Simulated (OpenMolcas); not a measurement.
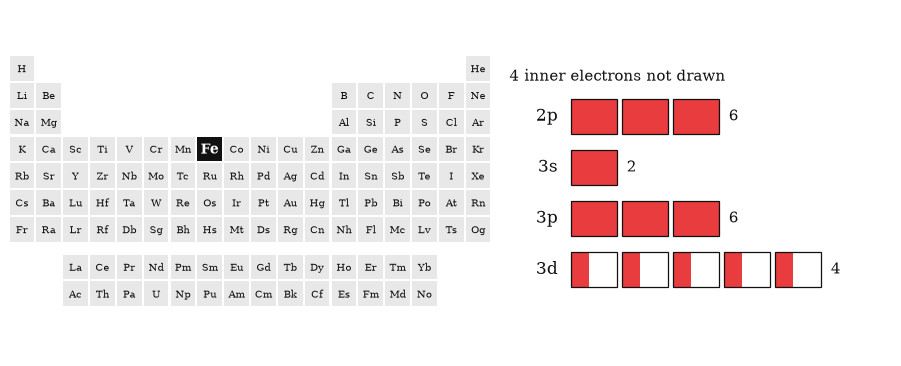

Figure 1. Left, the place of iron in the periodic table; right, the outer shells of the leading configuration of the lowest level: a box for each of the 2l + 1 orbitals, shaded by the share of the shell that is filled, with the electron count at the right.

# Multiconfigurational calculation for Fe⁴⁺

System: Fe⁴⁺, among 4 point charges of −1 e at 2.04 Å, tetrahedron (Td), whose field is part of the energies.
Method: state-averaged SS-CASPT2, IPEA shift 0.25, imaginary shift 0.1 hartree, closed shells 3s 3p correlated, active space 4 electrons in the shell 3d, basis ANO-RCC-VTZP, DKH2 scalar Hamiltonian, spin-orbit coupling by RASSI with atomic mean-field integrals (OpenMolcas).

## Input file
```
&GATEWAY
Coord
1

Fe 0.0 0.0 0.0
Basis=ANO-RCC-VTZP
Group=NoSym
NoMove
AngMom=0.0 0.0 0.0
AMFI
XField
4 Angstrom 0
1.177795 1.177795 1.177795 -1.000000
1.177795 -1.177795 -1.177795 -1.000000
-1.177795 1.177795 -1.177795 -1.000000
-1.177795 -1.177795 1.177795 -1.000000
&SEWARD
&RASSCF
FileOrb=start.orb
Symmetry=1
Spin=5
nActEl=4 0 0
Inactive=9
Ras2=5
CIRoot=5 5 1
SDav=5
CIMx=300
Iter=120 100
PrWF=0.3
OrbListing=Nothing
MaxOrb=0
>>> COPY $Project.JobIph JOB001
&RASSCF
FileOrb=start.orb
Symmetry=1
Spin=3
nActEl=4 0 0
Inactive=9
Ras2=5
CIRoot=45 45 1
SDav=45
CIMx=300
Iter=120 100
PrWF=0.3
OrbListing=Nothing
MaxOrb=0
>>> COPY $Project.JobIph JOB002
&RASSCF
FileOrb=start.orb
Symmetry=1
Spin=1
nActEl=4 0 0
Inactive=9
Ras2=5
CIRoot=50 50 1
SDav=50
CIMx=300
Iter=120 100
PrWF=0.3
OrbListing=Nothing
MaxOrb=0
>>> COPY $Project.JobIph JOB003
&RASSI
NrOfJobIphs=3 5 45 50
1 2 3 4 5
1 2 3 4 5 6 7 8 9 10 11 12 13 14 15 16 17 18 19 20 21 22 23 24 25 26 27
28 29 30 31 32 33 34 35 36 37 38 39 40 41 42 43 44 45
1 2 3 4 5 6 7 8 9 10 11 12 13 14 15 16 17 18 19 20 21 22 23 24 25 26 27
28 29 30 31 32 33 34 35 36 37 38 39 40 41 42 43 44 45 46 47 48 49 50
IphNames
JOB001
JOB002
JOB003
EJob
SpinOrbit
DIPRint=1.0
SOCoupling=1000.0
Subsets=2
Property=9
'ANGMOM' 1 'ANGMOM' 2 'ANGMOM' 3 'MLTPL  1' 1 'MLTPL  1' 2 'MLTPL  1' 3
'AMFI' 1 'AMFI' 2 'AMFI' 3
SOProperty=3
'ANGMOM' 1 'ANGMOM' 2 'ANGMOM' 3
>>> COPY JOB001 $Project.JobIph
&CASPT2
Multistate=5 1 2 3 4 5
NoMult
Frozen=5
IPEA=0.25
Imaginary=0.1
MaxIter=60
WThr=0.0 0.3 0.05
PrWF=0.5
NoMix
>>> COPY JOB002 $Project.JobIph
&CASPT2
Multistate=45 1 2 3 4 5 6 7 8 9 10 11 12 13 14 15 16 17 18 19 20 21 22
23 24 25 26 27 28 29 30 31 32 33 34 35 36 37 38 39 40 41 42 43 44 45
NoMult
Frozen=5
IPEA=0.25
Imaginary=0.1
MaxIter=60
WThr=0.0 0.3 0.05
PrWF=0.5
NoMix
>>> COPY JOB003 $Project.JobIph
&CASPT2
Multistate=50 1 2 3 4 5 6 7 8 9 10 11 12 13 14 15 16 17 18 19 20 21 22
23 24 25 26 27 28 29 30 31 32 33 34 35 36 37 38 39 40 41 42 43 44 45 46
47 48 49 50
NoMult
Frozen=5
IPEA=0.25
Imaginary=0.1
MaxIter=60
WThr=0.0 0.3 0.05
PrWF=0.5
NoMix
```

The file start.orb holds starting orbitals from an earlier step. A driver script formed the levels outside the program, from RASSI's spin-orbit matrix and the CASPT2 energies (for multi-state variants, the effective Hamiltonian), averaged over the components of each term or state. The log and the time are those of the CASPT2 step.

Run as:
```bash
OMP_NUM_THREADS=1 MOLCAS_MEM=1689 MOLCAS_PROJECT=a pymolcas a.inp > a.log  # once for each step of the input, in one work folder
```

## The program's output (extracts)
```
--- CASPT2 ---
Orbital specifications:
      -----------------------

      Symmetry species                           1
                                                 a
      Frozen orbitals                            5
      Inactive orbitals                          4
      Active orbitals                            5
      Secondary orbitals                        45
      Deleted orbitals                           0
      Number of basis functions                 59
Type of calculation                        SS-CASPT2
      Fock operator                              state-specific
      IPEA shift                                 0.25
      Real shift                                 0.00
      Imaginary shift                            0.10
      The input orbitals will be transformed to quasi-canonical
Reference energy:       -1271.6505971259
      E2 (Non-variational):      -0.3324537000
      Shift correction:          -0.0000501410
      E2 (Variational):          -0.3325038410
      Total energy:           -1271.9831009670
      Residual norm:              0.0000007898
      Reference weight:           0.96399
      Contributions to the CASPT2 correlation energy
      Active & Virtual Only:         -0.0409636492
      One Inactive Excited:          -0.1699856220
      Two Inactive Excited:          -0.1215044288
Reference energy:       -1271.6505971259
      E2 (Non-variational):      -0.3322469111
      Shift correction:          -0.0000499606
      E2 (Variational):          -0.3322968717
      Total energy:           -1271.9828939976
      Residual norm:              0.0000007576
      Reference weight:           0.96405
      Contributions to the CASPT2 correlation energy
      Active & Virtual Only:         -0.0409617976
      One Inactive Excited:          -0.1697811106
      Two Inactive Excited:          -0.1215040028
::    CASPT2 Root  1     Total energy:  -1271.98310097
::    CASPT2 Root  2     Total energy:  -1271.98289400
::    CASPT2 Root  3     Total energy:  -1271.98305212
::    CASPT2 Root  4     Total energy:  -1271.98040902
::    CASPT2 Root  5     Total energy:  -1271.98028946
--- CASPT2 ---
Orbital specifications:
      -----------------------

      Symmetry species                           1
                                                 a
      Frozen orbitals                            5
      Inactive orbitals                          4
      Active orbitals                            5
      Secondary orbitals                        45
      Deleted orbitals                           0
      Number of basis functions                 59
Type of calculation                        SS-CASPT2
      Fock operator                              state-specific
      IPEA shift                                 0.25
      Real shift                                 0.00
      Imaginary shift                            0.10
      The input orbitals will be transformed to quasi-canonical
Reference energy:       -1271.5295276994
      E2 (Non-variational):      -0.3390776589
      Shift correction:          -0.0000526239
      E2 (Variational):          -0.3391302828
      Total energy:           -1271.8686579822
      Residual norm:              0.0000004136
      Reference weight:           0.96306
      Contributions to the CASPT2 correlation energy
      Active & Virtual Only:         -0.0437356913
      One Inactive Excited:          -0.1792546654
      Two Inactive Excited:          -0.1160873022
Reference energy:       -1271.5295276994
      E2 (Non-variational):      -0.3390822360
      Shift correction:          -0.0000526306
      E2 (Variational):          -0.3391348666
      Total energy:           -1271.8686625660
      Residual norm:              0.0000004120
      Reference weight:           0.96306
      Contributions to the CASPT2 correlation energy
      Active & Virtual Only:         -0.0437386184
      One Inactive Excited:          -0.1792833262
      Two Inactive Excited:          -0.1160602914
::    CASPT2 Root  1     Total energy:  -1271.86865798
::    CASPT2 Root  2     Total energy:  -1271.86866257
::    CASPT2 Root  3     Total energy:  -1271.86864994
::    CASPT2 Root  4     Total energy:  -1271.86806308
::    CASPT2 Root  5     Total energy:  -1271.86821142
::    CASPT2 Root  6     Total energy:  -1271.86808222
::    CASPT2 Root  7     Total energy:  -1271.86722593
::    CASPT2 Root  8     Total energy:  -1271.86705213
::    CASPT2 Root  9     Total energy:  -1271.86739727
::    CASPT2 Root 10     Total energy:  -1271.86741185
::    CASPT2 Root 11     Total energy:  -1271.86732305
::    CASPT2 Root 12     Total energy:  -1271.86573086
::    CASPT2 Root 13     Total energy:  -1271.86572332
::    CASPT2 Root 14     Total energy:  -1271.86578674
::    CASPT2 Root 15     Total energy:  -1271.85917497
::    CASPT2 Root 16     Total energy:  -1271.85902081
::    CASPT2 Root 17     Total energy:  -1271.85919762
::    CASPT2 Root 18     Total energy:  -1271.85932706
::    CASPT2 Root 19     Total energy:  -1271.85969870
::    CASPT2 Root 20     Total energy:  -1271.85967860
::    CASPT2 Root 21     Total energy:  -1271.85821804
::    CASPT2 Root 22     Total energy:  -1271.84616318
::    CASPT2 Root 23     Total energy:  -1271.84621692
::    CASPT2 Root 24     Total energy:  -1271.84621007
::    CASPT2 Root 25     Total energy:  -1271.84464885
::    CASPT2 Root 26     Total energy:  -1271.84448257
::    CASPT2 Root 27     Total energy:  -1271.84408919
::    CASPT2 Root 28     Total energy:  -1271.84434700
::    CASPT2 Root 29     Total energy:  -1271.84411226
::    CASPT2 Root 30     Total energy:  -1271.84382560
--- CASPT2 ---
Orbital specifications:
      -----------------------

      Symmetry species                           1
                                                 a
      Frozen orbitals                            5
      Inactive orbitals                          4
      Active orbitals                            5
      Secondary orbitals                        45
      Deleted orbitals                           0
      Number of basis functions                 59
Type of calculation                        SS-CASPT2
      Fock operator                              state-specific
      IPEA shift                                 0.25
      Real shift                                 0.00
      Imaginary shift                            0.10
      The input orbitals will be transformed to quasi-canonical
Reference energy:       -1271.4699260788
      E2 (Non-variational):      -0.3399672358
      Shift correction:          -0.0000511560
      E2 (Variational):          -0.3400183917
      Total energy:           -1271.8099444705
      Residual norm:              0.0000001903
      Reference weight:           0.96341
      Contributions to the CASPT2 correlation energy
      Active & Virtual Only:         -0.0439567614
      One Inactive Excited:          -0.1833088427
      Two Inactive Excited:          -0.1127016317
Reference energy:       -1271.4693339881
      E2 (Non-variational):      -0.3414746415
      Shift correction:          -0.0000520210
      E2 (Variational):          -0.3415266625
      Total energy:           -1271.8108606507
      Residual norm:              0.0000002255
      Reference weight:           0.96302
      Contributions to the CASPT2 correlation energy
      Active & Virtual Only:         -0.0442398636
      One Inactive Excited:          -0.1845520086
      Two Inactive Excited:          -0.1126827693
::    CASPT2 Root  1     Total energy:  -1271.80994447
::    CASPT2 Root  2     Total energy:  -1271.81086065
::    CASPT2 Root  3     Total energy:  -1271.81034246
::    CASPT2 Root  4     Total energy:  -1271.81090449
::    CASPT2 Root  5     Total energy:  -1271.81055908
::    CASPT2 Root  6     Total energy:  -1271.81069868
::    CASPT2 Root  7     Total energy:  -1271.81058687
::    CASPT2 Root  8     Total energy:  -1271.81087199
::    CASPT2 Root  9     Total energy:  -1271.80914260
::    CASPT2 Root 10     Total energy:  -1271.80895525
::    CASPT2 Root 11     Total energy:  -1271.80949086
::    CASPT2 Root 12     Total energy:  -1271.80915246
::    CASPT2 Root 13     Total energy:  -1271.80917866
::    CASPT2 Root 14     Total energy:  -1271.81475750
::    CASPT2 Root 15     Total energy:  -1271.81447921
::    CASPT2 Root 16     Total energy:  -1271.81467466
::    CASPT2 Root 17     Total energy:  -1271.81508588
::    CASPT2 Root 18     Total energy:  -1271.81322330
::    CASPT2 Root 19     Total energy:  -1271.81316950
::    CASPT2 Root 20     Total energy:  -1271.81047928
::    CASPT2 Root 21     Total energy:  -1271.81044709
::    CASPT2 Root 22     Total energy:  -1271.81045171
::    CASPT2 Root 23     Total energy:  -1271.79872231
::    CASPT2 Root 24     Total energy:  -1271.76830731
::    CASPT2 Root 25     Total energy:  -1271.76839149
::    CASPT2 Root 26     Total energy:  -1271.76816637
::    CASPT2 Root 27     Total energy:  -1271.76546026
::    CASPT2 Root 28     Total energy:  -1271.76563580
::    CASPT2 Root 29     Total energy:  -1271.73973432
::    CASPT2 Root 30     Total energy:  -1271.73833840
```

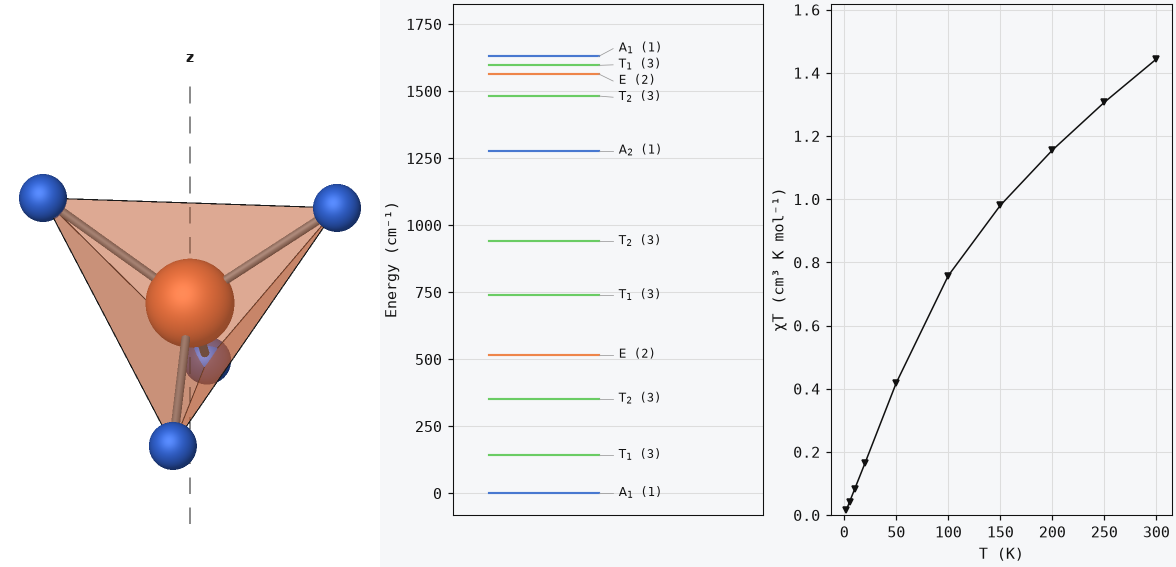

Figure 2. Fe⁴⁺ (3d⁴) among 4 point charges of −1 e at 2.04 Å, arranged as: tetrahedron (Td), with its levels and susceptibility. Labels give the representation in O, Td, D4 or D3 as the site allows (double group for half-integer spin) where it could be assigned and, in brackets, the degeneracy; spin-free states, where drawn, share the zero of the spin-orbit levels. Powder susceptibility by Van Vleck's formula. The ground level is A₁, non-degenerate, 100 % from states of spin multiplicity 5. The next level lies at 142 cm⁻¹ (T₁). χT is 0.0165 cm³ K mol⁻¹ at 2 K and 1.44 at 300 K, an effective moment of 3.40 μB.

## Key numbers

- outcome: converged; degenerate states are split by up to 280 cm⁻¹
- energy of the lowest spin-free term: −1271.98302 hartree
- energy of the lowest spin-orbit level: −1271.98628 hartree
- CASPT2 correlation energy: −0.3324 hartree
- largest spread among components of a term: 280.2 cm⁻¹
- lowest reference weight: 0.951
- hardware: 1 thread of AMD EPYC (Zen 5), 16 GiB of memory available, shared host
- wall time: 12 s
- peak memory: 0.38 GiB

## Remarks

The components of ³T1, which symmetry makes degenerate, are split by 280 cm⁻¹ in CASPT2, and those of 12 more by over 50 cm⁻¹. This is an artefact; the levels of such states rest on averages and are uncertain by about as much. Caveats: point charges lack covalency, field too small at true ligand charges.
